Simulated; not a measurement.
Geometry relaxation of SrTiO$_{3}$ (part 1 of 2)

System: SrTiO$_{3}$ (Cmmm, 10 atoms in the cell).
Method: DFT PBE, scalar-relativistic, plane waves, PAW, no spin polarisation.

The structure derives from an entry of the Crystallography Open Database. It belongs to a series of runs on one base structure; here: film's bulk on the substrate's plane, third vector and atoms relaxed. Figures and captions count atoms from 1; the log counts them from 0 in places.

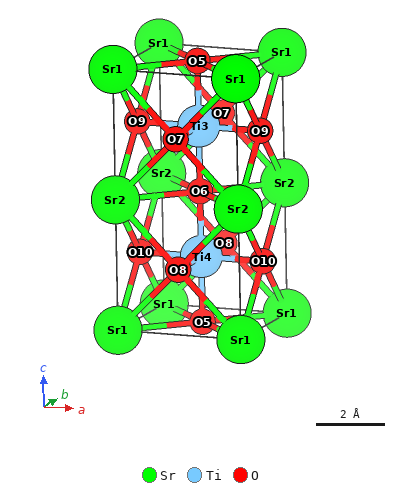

The input geometry (ball-and-stick view of the reduced cell, seen slightly off an axis; atoms are numbered from 1 in the order of the input). An atom can appear more than once, as a periodic image.

**The input**
```yaml
crystal:
  lattice:
    - [3.8677061051, 0.0, 0.0]
    - [0.0, 11.6031183152, 0.0]
    - [0.0, -2.9007795788, 2.7441904121]
  atoms:
    - { symbol: Sr, position: [0.0, 0.0, 0.0] }
    - { symbol: Sr, position: [0.0, 0.5, 0.0] }
    - { symbol: Ti, position: [0.5, 0.25, 0.0] }
    - { symbol: Ti, position: [0.5, 0.75, 0.0] }
    - { symbol: O, position: [0.5, 0.0, 0.5] }
    - { symbol: O, position: [0.5, 0.5, 0.5] }
    - { symbol: O, position: [0.5, 0.25, 0.5] }
    - { symbol: O, position: [0.5, 0.75, 0.5] }
    - { symbol: O, position: [0.0, 0.25, 0.0] }
    - { symbol: O, position: [0.0, 0.75, 0.0] }
basis:
  ecutwfc: 420
kpoints:
  mp_grid: { grid: [7, 3, 10] }
hamiltonian:
  xc: pbe
scf:
  occupations: { method: gaussian, width: 0.02 }
output:
  forces: true
  stress: true
  eigenvalues: true
relax:
  adjacent_minimum: "off"
  f_tol: 0.01
  max_steps: 50
  cell: { fix: [a, b, gamma], stress_tol: 0.1 }
```

Command:
```bash
dft run input.yaml --threads 8 --pin off --max-ram 20480MiB --backend cpu --events-out ev --progress --plain --runs-dir out
```

**What the program printed**
```
Engine: dft, x86_64-unknown-linux-gnu
Pseudopotentials: kind: paw
Pseudopotential: Sr, paw, valence charge 10, recommended cutoff 420 eV (normal), Sr.paw
Pseudopotential: Ti, paw, valence charge 12, recommended cutoff 420 eV (normal), Ti.paw
Pseudopotential: O, paw, valence charge 6, recommended cutoff 420 eV (normal), O.paw
Functional definition: PBE
  parameter kappa = 0.804
  parameter beta = 0.06672455060314922
  exchange = pbe_x(kappa = kappa, mu = beta*pi^2/3)
  correlation = pbe_c(beta = beta)
Crystal: 10 atoms, lattice volume = 123.152 Å³
Basis set: ecut = 420 eV, 2435 PW (Γ), exchange–correlation on 54×160×54 points (8 copies of the dense FFT grid, shifted against one another)
Bands: 50, of which v1, the nominal top of the filled ones, is band 40 counted from 1 (39 counted from 0)
Symmetry: 8 space group operations
Space group: Cmmm (ITA 65), of the structure as read, at distance tolerance 5.0e-5 Å
k-points: 64 of 210
Non-local potential: Sr, projectors of the file, l = 0: 3, l = 1: 2, l = 2: 2
Non-local potential: Ti, projectors of the file, l = 0: 3, l = 1: 2, l = 2: 3, l = 3: 1
Non-local potential: O, projectors of the file, l = 0: 2, l = 1: 2, l = 2: 1
PAW form: soft (Blöchl's): semilocal exchange-correlation on the pseudo side does not see the compensation charge
PAW one-centre angular grid: Sr, 110 points (default); XC on 64 Gauss nodes
PAW one-centre angular grid: Ti, 590 points (default); XC on 64 Gauss nodes
PAW one-centre angular grid: O, 110 points (default); XC on 64 Gauss nodes
Initial density: superposition of atomic densities (neutral atoms: chi_scale 0, normalization atom), corrected by the library's trained network
Initial wavefunctions: pseudopotential atomic-orbital guess
Functional: x = pbe(κ = 0.804, μ = 0.2195149727645171), c = pbe(β = 0.06672455060314922)
SCF iter   1: F=—  HF=-15508.785863 eV  |F-HF|=—  |Δ(HF+E_count)|=         —  Δρ=1.93e-3  dr2=2.83e-3  ethr=1.77e-3  ⟨swp⟩=8.1  Hψ=14697  notcnv=0  defer=15
preconditioner: auto → Resta (q_TF=auto, 2.539 Å⁻¹)  ε∞=5.7  [insulator: Δε(μ)=1.730 eV  Ē_g=11.979 eV  σ=0.020 eV  W_gap=1.00  n_scr=38 (ndim 8)  ℏωp=25.9 eV  f_vac=0.000  D(μ)=0.00/eV (n_scr^D=0)  ε∞_Penn≈5.7]
SCF iter   2: F=—  HF=-15508.787881 eV  |F-HF|=—  |Δ(HF+E_count)|=   2.02e-3  Δρ=8.67e-4  dr2=3.31e-4  ethr=3.53e-6  ⟨swp⟩=3.0  Hψ=6925  notcnv=0  defer=156
SCF iter   3: F=—  HF=-15508.788162 eV  |F-HF|=—  |Δ(HF+E_count)|=   2.81e-4  Δρ=1.80e-4  dr2=3.35e-5  ethr=4.14e-7  ⟨swp⟩=2.3  Hψ=4348  notcnv=0  defer=156
SCF iter   4: F=—  HF=-15508.787778 eV  |F-HF|=—  |Δ(HF+E_count)|=   3.84e-4  Δρ=5.23e-5  dr2=4.91e-6  ethr=4.19e-8  ⟨swp⟩=2.0  Hψ=5001  notcnv=0  defer=156
SCF iter   5: F=—  HF=-15508.787778 eV  |F-HF|=—  |Δ(HF+E_count)|=   4.06e-7  Δρ=1.47e-5  dr2=2.96e-7  ethr=6.14e-9  ⟨swp⟩=2.2  Hψ=4079  notcnv=0  defer=156
SCF iter   6: F=-15508.787778 eV  HF=-15508.787778 eV  |F-HF|=3.31e-9  |Δ(HF+E_count)|=   6.19e-8  Δρ=5.54e-6  dr2=2.76e-8  ethr=1.25e-10  ⟨swp⟩=12.3  Hψ=16397  notcnv=0
SCF 1 converged in 6 iterations: F = -15508.787778 eV  dr2 = 2.76e-8
  greatest PAW one-centre occupation: 0.999 electrons in one spin orbital (limit 2), on the Ti atom at site 3 (counted from 0), in its partial waves of l = 0
relax step   1: F+E_penalty+E_count = -15508.78777788 eV  Δ(F+E_penalty+E_count) = +0.000e0 eV  max|allowed force component| = 9.025e-29 eV/Å  Δτ_max = 0.0000 Å  P = -1.226 GPa  Ω = 123.152 Å³  fix = [a, b, gamma]  reactions: a +3.290, b -9.517 GPa  (6 SCF iters, dr2 threshold 1.00e-7 eV, accepted)
Crystal: 10 atoms, lattice volume = 124.250 Å³
Basis set: ecut = 420 eV, 2439 PW (Γ), exchange–correlation on 54×160×54 points (8 copies of the dense FFT grid, shifted against one another)
Initial density: handed on by an earlier stage of this run
Initial wavefunctions: those handed on with the density
iter 1 solved again at ethr=1.56e-6 eV; its pass at ethr=3.10e-3 eV (dr2=1.25e-3 eV) is discarded
SCF iter   1: F=—  HF=-15508.792399 eV  |F-HF|=—  |Δ(HF+E_count)|=         —  Δρ=1.21e-3  dr2=1.32e-3  ethr=1.56e-6  ⟨swp⟩=2.9  Hψ=17566  notcnv=0  defer=3
preconditioner: auto → Resta (q_TF=auto, 2.535 Å⁻¹)  ε∞=5.7  [insulator: Δε(μ)=1.748 eV  Ē_g=11.938 eV  σ=0.020 eV  W_gap=1.00  n_scr=38 (ndim 8)  ℏωp=25.8 eV  f_vac=0.000  D(μ)=0.00/eV (n_scr^D=0)  ε∞_Penn≈5.7]
SCF iter   2: F=—  HF=-15508.792195 eV  |F-HF|=—  |Δ(HF+E_count)|=   2.04e-4  Δρ=5.07e-4  dr2=2.58e-4  ethr=1.56e-6  ⟨swp⟩=2.1  Hψ=4234  notcnv=0
SCF iter   3: F=—  HF=-15508.791799 eV  |F-HF|=—  |Δ(HF+E_count)|=   3.97e-4  Δρ=1.57e-4  dr2=3.32e-5  ethr=3.23e-7  ⟨swp⟩=2.5  Hψ=5400  notcnv=0
iter 4 did not close the SCF: its close was put off for the readings that it lacked (scf_convergence_deferred on its scf_iter line)
SCF iter   4: F=-15508.791804 eV  HF=-15508.791803 eV  |F-HF|=6.10e-7  |Δ(HF+E_count)|=   4.30e-6  Δρ=3.48e-5  dr2=9.93e-7  ethr=4.15e-8  ⟨swp⟩=2.7  Hψ=5766  notcnv=0
iter 5 did not close the SCF: its close was put off for the readings that it lacked (scf_convergence_deferred on its scf_iter line)
SCF iter   5: F=-15508.791804 eV  HF=-15508.791804 eV  |F-HF|=3.08e-9  |Δ(HF+E_count)|=   7.51e-7  Δρ=7.08e-6  dr2=6.28e-8  ethr=1.24e-9  ⟨swp⟩=2.0  Hψ=5054  notcnv=0
SCF iter   6: F=-15508.791804 eV  HF=-15508.791804 eV  |F-HF|=2.11e-10  |Δ(HF+E_count)|=   3.12e-8  Δρ=2.70e-6  dr2=8.67e-9  ethr=7.85e-11  ⟨swp⟩=3.5  Hψ=11818  notcnv=0
SCF 2 converged in 6 iterations: F = -15508.791804 eV  dr2 = 8.67e-9
relax step   2: F+E_penalty+E_count = -15508.79180384 eV  Δ(F+E_penalty+E_count) = -4.026e-3 eV  max|allowed force component| = 2.335e-29 eV/Å  Δτ_max = 0.0000 Å  P = -2.668 GPa  Ω = 124.250 Å³  energy of the carried Pulay correction = -3.864e-3 eV  fix = [a, b, gamma]  reactions: a +2.354, b -10.134 GPa  (6 SCF iters, dr2 threshold 1.00e-6 eV, accepted)
Crystal: 10 atoms, lattice volume = 124.161 Å³
iter 1 solved again at ethr=1.34e-8 eV; its pass at ethr=3.10e-3 eV (dr2=1.07e-5 eV) is discarded
SCF iter   1: F=—  HF=-15508.792563 eV  |F-HF|=—  |Δ(HF+E_count)|=         —  Δρ=1.01e-4  dr2=9.54e-6  ethr=1.34e-8  ⟨swp⟩=3.0  Hψ=15445  notcnv=0
preconditioner: auto → Resta (q_TF=auto, 2.536 Å⁻¹)  ε∞=5.7  [insulator: Δε(μ)=1.756 eV  Ē_g=11.947 eV  σ=0.020 eV  W_gap=1.00  n_scr=38 (ndim 8)  ℏωp=25.8 eV  f_vac=0.000  D(μ)=0.00/eV (n_scr^D=0)  ε∞_Penn≈5.7]
SCF iter   2: F=—  HF=-15508.792178 eV  |F-HF|=—  |Δ(HF+E_count)|=   3.86e-4  Δρ=4.05e-5  dr2=1.55e-6  ethr=1.19e-8  ⟨swp⟩=2.0  Hψ=5683  notcnv=0
SCF iter   3: F=—  HF=-15508.792178 eV  |F-HF|=—  |Δ(HF+E_count)|=   6.32e-8  Δρ=1.35e-5  dr2=2.33e-7  ethr=1.94e-9  ⟨swp⟩=2.4  Hψ=4776  notcnv=0
iter 4 did not close the SCF: its close was put off for the readings that it lacked (scf_convergence_deferred on its scf_iter line)
SCF iter   4: F=-15508.792178 eV  HF=-15508.792178 eV  |F-HF|=4.29e-9  |Δ(HF+E_count)|=   2.78e-8  Δρ=3.29e-6  dr2=8.70e-9  ethr=2.92e-10  ⟨swp⟩=2.4  Hψ=5288  notcnv=0
iter 5 did not close the SCF: its close was put off for the readings that it lacked (scf_convergence_deferred on its scf_iter line)
SCF iter   5: F=-15508.792178 eV  HF=-15508.792178 eV  |F-HF|=5.46e-11  |Δ(HF+E_count)|=   5.27e-9  Δρ=9.72e-7  dr2=9.47e-10  ethr=1.09e-11  ⟨swp⟩=2.0  Hψ=5144  notcnv=0
SCF iter   6: F=-15508.792178 eV  HF=-15508.792178 eV  |F-HF|=3.27e-11  |Δ(HF+E_count)|=  4.04e-10  Δρ=1.98e-7  dr2=5.38e-11  ethr=1.18e-12  ⟨swp⟩=1.8  Hψ=8492  notcnv=0
SCF 3 converged in 6 iterations: F = -15508.792178 eV  dr2 = 5.38e-11
relax step   3: F+E_penalty+E_count = -15508.79217773 eV  Δ(F+E_penalty+E_count) = -3.739e-4 eV  max|allowed force component| = 2.256e-29 eV/Å  Δτ_max = 0.0000 Å  P = -2.554 GPa  Ω = 124.161 Å³  energy of the carried Pulay correction = -3.553e-3 eV  fix = [a, b, gamma]  reactions: a +2.428, b -10.086 GPa  (6 SCF iters, dr2 threshold 1.25e-7 eV, accepted)
Initial wavefunctions: pseudopotential atomic-orbital guess (no wavefunctions were taken with the density)
iter 1 solved again at ethr=4.48e-7 eV; its pass at ethr=3.10e-3 eV (dr2=3.59e-4 eV) is discarded
SCF iter   1: F=—  HF=-15508.796116 eV  |F-HF|=—  |Δ(HF+E_count)|=         —  Δρ=1.69e-4  dr2=1.97e-6  ethr=4.48e-7  ⟨swp⟩=4.4  Hψ=23483  notcnv=0
preconditioner: auto → Resta (q_TF=auto, 2.536 Å⁻¹)  ε∞=5.7  [insulator: Δε(μ)=1.755 eV  Ē_g=11.947 eV  σ=0.020 eV  W_gap=1.00  n_scr=38 (ndim 8)  ℏωp=25.8 eV  f_vac=0.000  D(μ)=0.00/eV (n_scr^D=0)  ε∞_Penn≈5.7]
SCF iter   2: F=—  HF=-15508.795919 eV  |F-HF|=—  |Δ(HF+E_count)|=   1.97e-4  Δρ=8.45e-5  dr2=4.01e-7  ethr=2.46e-9  ⟨swp⟩=2.8  Hψ=5924  notcnv=0
SCF iter   3: F=—  HF=-15508.795982 eV  |F-HF|=—  |Δ(HF+E_count)|=   6.26e-5  Δρ=1.62e-5  dr2=2.33e-8  ethr=5.01e-10  ⟨swp⟩=2.0  Hψ=4608  notcnv=0
SCF iter   4: F=—  HF=-15508.795984 eV  |F-HF|=—  |Δ(HF+E_count)|=   2.14e-6  Δρ=1.28e-6  dr2=6.68e-10  ethr=2.92e-11  ⟨swp⟩=2.0  Hψ=5120  notcnv=0
iter 5 did not close the SCF: its close was put off for the readings that it lacked (scf_convergence_deferred on its scf_iter line)
SCF iter   5: F=-15508.795984 eV  HF=-15508.795984 eV  |F-HF|=4.02e-10  |Δ(HF+E_count)|=  5.37e-10  Δρ=5.17e-7  dr2=1.98e-10  ethr=1.00e-12  ⟨swp⟩=2.5  Hψ=5164  notcnv=0
SCF iter   6: F=-15508.795984 eV  HF=-15508.795984 eV  |F-HF|=7.28e-12  |Δ(HF+E_count)|=  4.84e-10  Δρ=7.27e-8  dr2=6.95e-12  ethr=1.00e-12  ⟨swp⟩=3.8  Hψ=10904  notcnv=0
SCF 4 converged in 6 iterations: F = -15508.795984 eV  dr2 = 6.95e-12
relax step   4: F+E_penalty+E_count = -15508.79598403 eV  Δ(F+E_penalty+E_count) = -3.806e-3 eV  max|allowed force component| = 1.026e-29 eV/Å  Δτ_max = 0.0000 Å  P = -2.500 GPa  Ω = 124.161 Å³  fix = [a, b, gamma]  reactions: a +2.461, b -10.054 GPa  stress off target by 9.22e-2 GPa on what of the cell is left free  SCF on the basis re-selected at this cell (its energy is not comparable with the rows above)  (6 SCF iters)
```

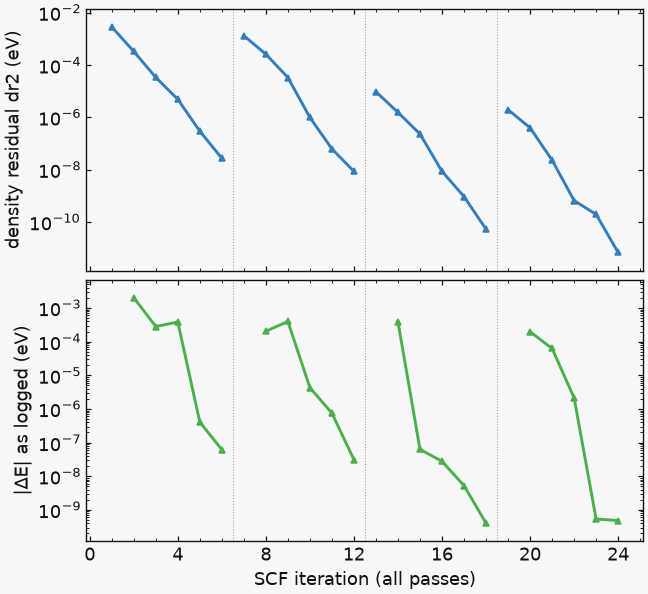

Convergence of the self-consistent field: density residual dr2 and size of the energy change against the SCF iteration. The dotted lines part the SCF passes of the relaxation: geometry steps, rejected trials and re-solves on a re-selected basis. The passes take 6, 6, 6 and 6 iterations.

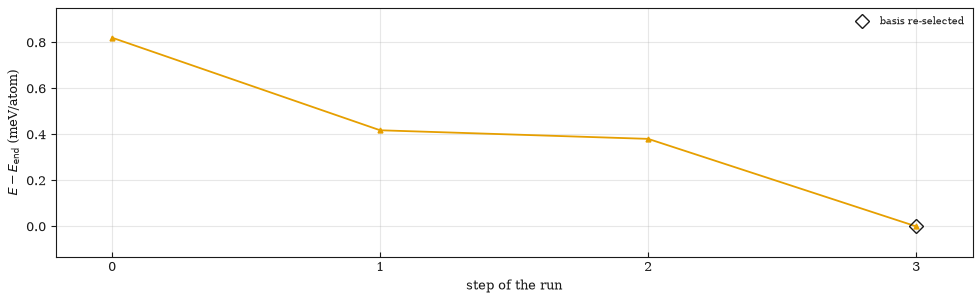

Progress of the relaxation, step by step (the first geometry is step 0 here and step 1 in the log).

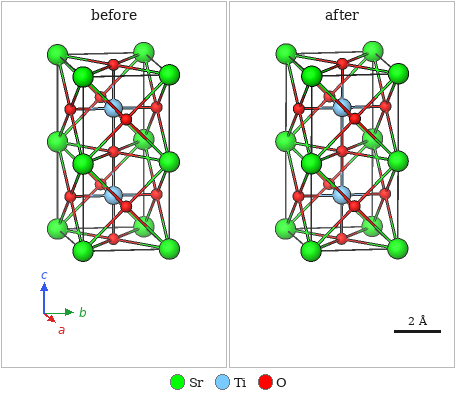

Before (left) and after (right) the relaxation, at one scale (ball-and-stick view of the reduced cell, seen slightly off an axis). After 2 geometry steps the energy has fallen by 0.4 meV per atom. All forces vanish by symmetry, so only the cell relaxes. Pressure: −1.23 GPa at the start and −2.50 GPa at the end. No atom moves by more than 0.005 Å relative to the cell. The drawn cell changes as follows: a stays at 3.868 Å, b 3.993 → 4.009 Å (+0.4 %), c 7.986 → 8.017 Å (+0.4 %), α 93.2° → 92.7°; the volume changes by +0.8 %. Among the contacts that change: Sr1–O10 2.744 → 2.767 Å, Ti3–O5 1.997 → 2.004 Å, Sr1–O5 2.780 → 2.785 Å. The space group stays Cmmm (No. 65). A last SCF at the same geometry on a re-selected plane-wave basis shifts the energy by −0.4 meV per atom. (Atoms are counted from 1 in the order of the input.)

Timing: the PBE cell relaxation behind this (10 atoms in its input) took 86 s on 8 threads of Intel Xeon at 2.5 GHz (Skylake/Cascade Lake), with a peak memory of 0.85 GiB. The host was shared, and the program was a development build.
